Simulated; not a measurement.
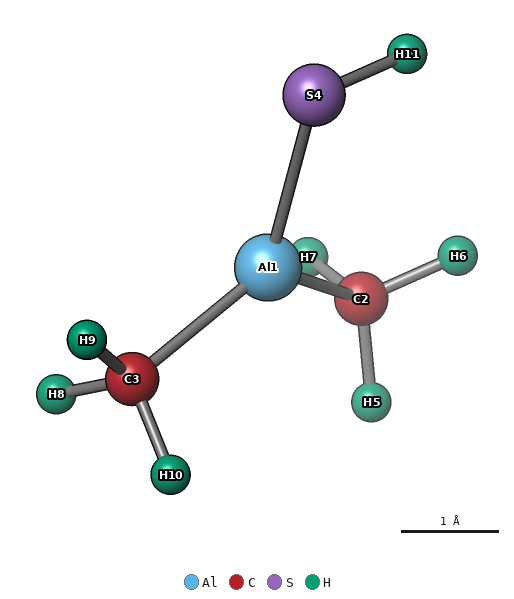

*The input geometry (ball-and-stick view, seen at a tilt; atoms are numbered from 1 in the order of the input). Sticks mark near contacts.*

## C2H7AlS: single-point calculation

C2H7AlS, computed with RKS BLYP-D4/def2-TZVPP.

The geometry comes from this level: PBE0-D4/def2-TZVP.

### Input file
```yaml
crystal:
  periodic: [false, false, false]
  atoms:
    - {symbol: Al, position_ang: [-0.238280, -0.106081, 0.165048]}
    - {symbol: C, position_ang: [-0.593651, 0.181021, -1.730879]}
    - {symbol: C, position_ang: [0.776173, -1.608355, 0.877149]}
    - {symbol: S, position_ang: [-1.035616, 1.314693, 1.636916]}
    - {symbol: H, position_ang: [0.224141, -0.191897, -2.354264]}
    - {symbol: H, position_ang: [-0.755257, 1.233640, -1.975722]}
    - {symbol: H, position_ang: [-1.496047, -0.362537, -2.032262]}
    - {symbol: H, position_ang: [0.365362, -2.560777, 0.526756]}
    - {symbol: H, position_ang: [0.786773, -1.628459, 1.969196]}
    - {symbol: H, position_ang: [1.815665, -1.572396, 0.534389]}
    - {symbol: H, position_ang: [-1.604890, 2.107441, 0.713763]}
basis:
  gaussian: {orbitals: def2-TZVPP}
hamiltonian: {xc: {name: BLYP}, dispersion: d4}
```

Launch command:
```bash
dft run in.yaml --threads 8 --pin off --events-out ev --progress --plain --max-ram 19148MiB
```

### What the program printed
```
Functional definition: BLYP
  name "BLYP"
  cite "Becke, Phys. Rev. A 38, 3098 (1988) doi:10.1103/PhysRevA.38.3098"
  cite "Lee, Yang & Parr, Phys. Rev. B 37, 785 (1988) doi:10.1103/PhysRevB.37.785"
  parameter beta = 0.0042
  parameter a = 0.04918
  parameter b = 0.132
  parameter c = 0.2533
  parameter d = 0.349
  exchange = b88_x(beta = beta)
  correlation = lyp_c(a = a, b = b, c = c, d = d)
1326 factors; their error is unknown
mean field evaluation 1: about -19601.4612 eV, gradient 9.6e1 eV
mean field evaluation 2: about -19569.5125 eV, gradient 1.3e2 eV
mean field evaluation 4: about -19621.8431 eV, gradient 1.4e1 eV
mean field evaluation 8: about -19622.3795 eV, gradient 2.5e-1 eV
mean field evaluation 16: about -19622.3571 eV, gradient 5.4e-4 eV
mean field -19622.35706177 eV, -721.1083215088 hartree, gradient 6.9e-5 eV, S^2 0.000000; 0 other end points of the search recorded, 0 dependent functions left out
reference -19622.35746193 eV, -721.1083362142 hartree; 24, 24 occupied and 220, 220 virtual orbitals, 1326 factors
Total energy: -19622.78911309 eV, -721.1241991018 hartree
```

### Key numbers

```csv
quantity,value
outcome,converged
total energy,−19622.7891 eV
mean-field energy,−19622.3575 eV
dispersion energy,−0.4317 eV
SCF solution under orbital rotations,stable
hardware,"8 threads of Arm Neoverse V1, 23 GiB of memory available, shared host"
wall time,1.3 s (CPU time 8.3 s)
peak memory,0.61 GiB
```
